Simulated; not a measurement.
System: MnS.

Input

```
crystal:
  lattice:
    - [0.0, 2.4734634191, 2.4734634191]
    - [2.4734634191, 0.0, 2.4734634191]
    - [2.4734634191, 2.4734634191, 0.0]
  atoms:
    - { symbol: Mn, position: [0.0, 0.0, 0.0], spin: 4.0 }
    - { symbol: S, position: [0.75, 0.75, 0.75] }
hamiltonian:
  xc: pbe
  pseudopotentials: { kind: paw }
magnetization:
  spin_polarized: true
kpoints:
  mp_grid: { grid: [9, 9, 9] }
scf:
  occupations: { method: gaussian, width: 0.016 }
output:
  forces: true
  stress: true
  eigenvalues: true
  write_density: true
  write_potential: true
  elf: true
  volumetric_format: npy
```

Launched as:

```sh
dft run input.yaml --threads 2 --pin off --max-ram 5632MiB --backend cpu --events-out ev --progress --plain --runs-dir out
```

Below, planes, directions and counts refer to the conventional cell (a = 4.95 Å, b = 4.95 Å, c = 4.95 Å, α = 90.00°, β = 90.00°, γ = 90.00°).

Space group F-43m; a structure from a database of computed crystals, not necessarily the ambient phase; computed pressure about 3 GPa in this cell; the program warned that a starting moment wasn't kept; spin-polarised.

Method: Kohn-Sham DFT of a periodic cell, PBE, built-in PAW.

> What will maps of the valence pseudo-density and electron localisation function show?

Mn–S (2.14 Å): the density is about 0.78 e/Å³ at the midpoint; the ELF peaks at about 0.85 in the valence shell of S, 0.7 Å from its nucleus, and is about 0.50 at the midpoint.

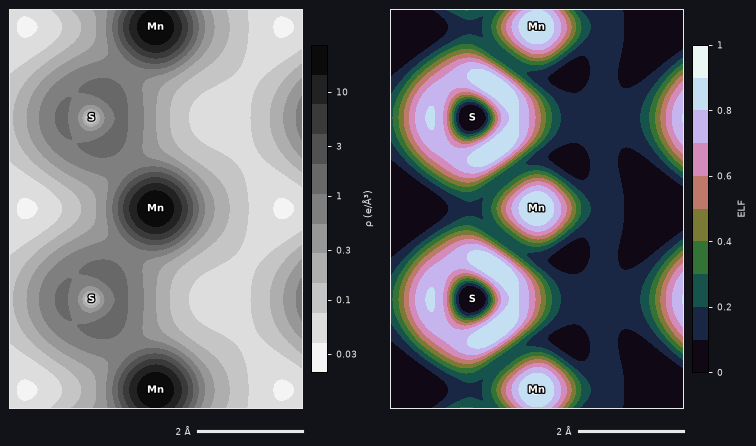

Computed valence pseudo-density and electron localisation function on the (011) plane of the conventional cell, in this order. 

Core electrons are frozen (PAW), and the valence fields are smoothed inside the atomic spheres.

Time and hardware: the PBE single point behind this (2 atoms in its input) took 11 s (wall time) on 2 threads of Intel Xeon at 2.5 GHz (Skylake/Cascade Lake), with a peak memory of 0.36 GiB. The host was shared, so the time is rough. The program was a development build.
